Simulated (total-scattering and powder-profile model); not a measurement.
# Rh₅Ge₃: how vibrations blur the distances

Rh₅Ge₃, orthorhombic, space group Pbam (No. 55), with a = 5.487 Å, b = 10.492 Å and c = 3.949 Å (computed by DFT). G(r) was computed for X-rays from the same positions with three strengths of thermal motion, and cut at Q = 30 Å⁻¹.

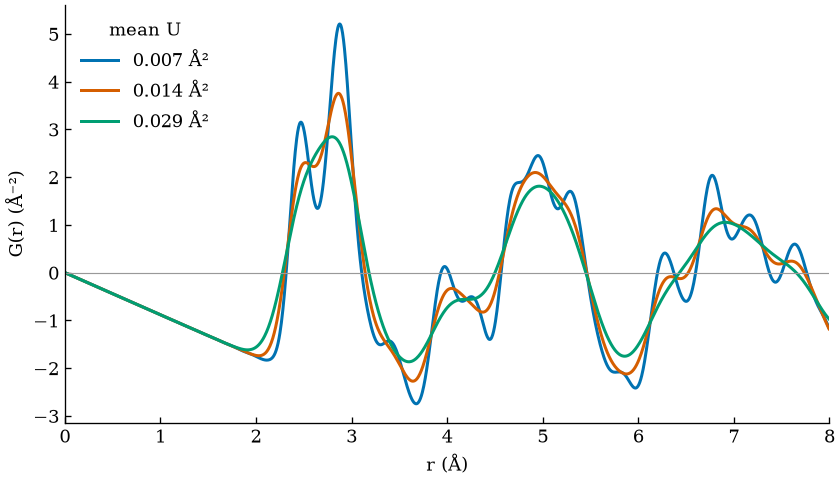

The highest peak shown, at 2.88 Å, sinks from 5.2 to 2.8 Å⁻² as the mean square displacement of the atoms (along one direction) goes from 0.007 to 0.029 Å². A pair's distance spreads by the displacements of both atoms, so its peak has the variance Uᵢ + Uⱼ; the number of pairs, and with it the area, stays. The model lets near neighbours move partly together, which keeps the first peaks sharper than the far ones. The structure is taken as given: this run doesn't tell whether it is the form that the compound takes at room conditions.
